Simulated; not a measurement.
# Relaxation around As on the Ca site in CaO

As on the Ca site in CaO, a crystal with space group Fm3̄m: charge state +1, in a supercell of 54 atoms. The atoms were relaxed with r²SCAN.

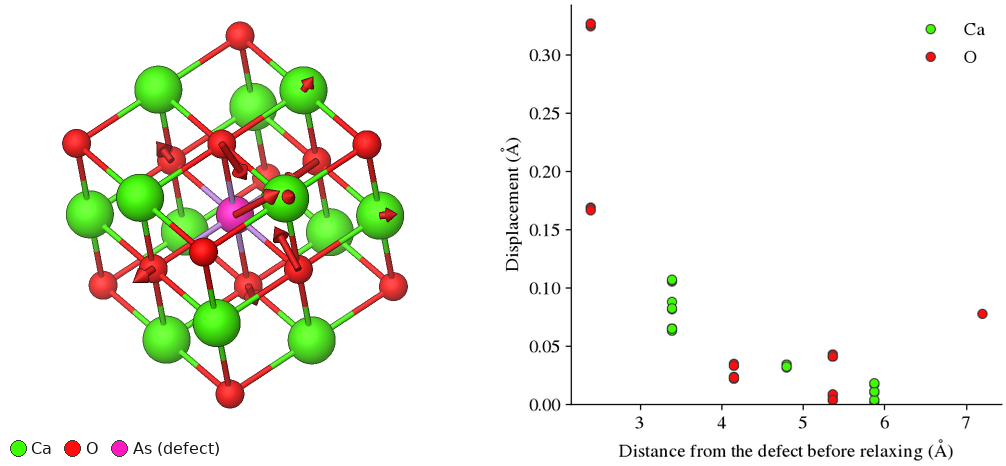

Left: the surroundings of the defect before relaxing, with arrows 4 times as long as the displacements. Right: how far each other atom moves.

The nearest neighbours of the As atom are six O. Some of them move toward it and others away: O from 2.40 Å to 1.89–2.78 Å. As itself leaves the site's centre by 0.35 Å. The largest displacement of another atom is 0.33 Å; beyond 5.1 Å, half the shortest distance between a defect and its periodic image, no atom moves by more than 0.08 Å.

Measured cost: 2.1 min on 4 threads of Arm Neoverse V2, shared host (relaxation of atoms, r2SCAN, Ca26AsO27, 54 atoms, charge +1, k-mesh 1×1×1, cutoff 500 eV).
